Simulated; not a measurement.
# Monolayer 1T-CdI₂: bands and energy distribution curves

A single sheet of 1T-CdI₂, cut from the crystal (space group P3̄m1), with relaxed atoms (a = 4.244 Å in the plane). On the left, the states along lines of the zone; on the right, cuts at fixed wave vector, each scaled to its own maximum. Calculated with the LDA functional (a plane-wave cutoff of 420 eV and 6 × 6 × 1 k-points). Zero is the highest filled state on the path.

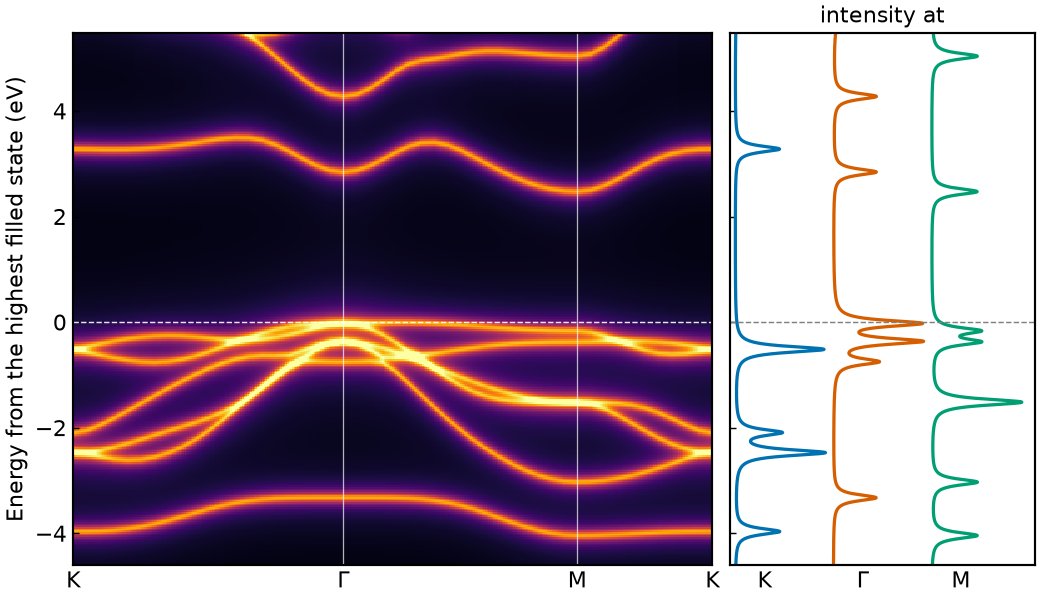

**At which energies does the curve at M peak, counting down from zero?** At −0.16, −0.37, −1.51 and −3.03 eV (and deeper ones).

**Is this a metal or does it have a gap?** The highest filled state on the path lies between Γ and M, about 22 % of the way from Γ, the lowest empty one at M: an indirect gap of 2.48 eV, with 2.64 eV for the smallest vertical step, at M.

For this picture levels are drawn 140 meV wide (full width at half height), and joined by number between the computed points, so a crossing can look like a narrow gap; bright means much weight. Intensities here are pure spectral weight; light polarisation and matrix elements would change them. Photoemission itself sees only the part below zero. Gaps from this functional are too small as a rule. Spin–orbit coupling is left out; with I it would split and shift some states.

Cost of the run (SCF, states at listed k-points, fields at the nuclei and DOS, LDA, CdI2, 3 atoms, k-mesh 6×6×1, cutoff 420 eV): 23 s of wall time on 2 threads of Arm Neoverse N1, shared host.
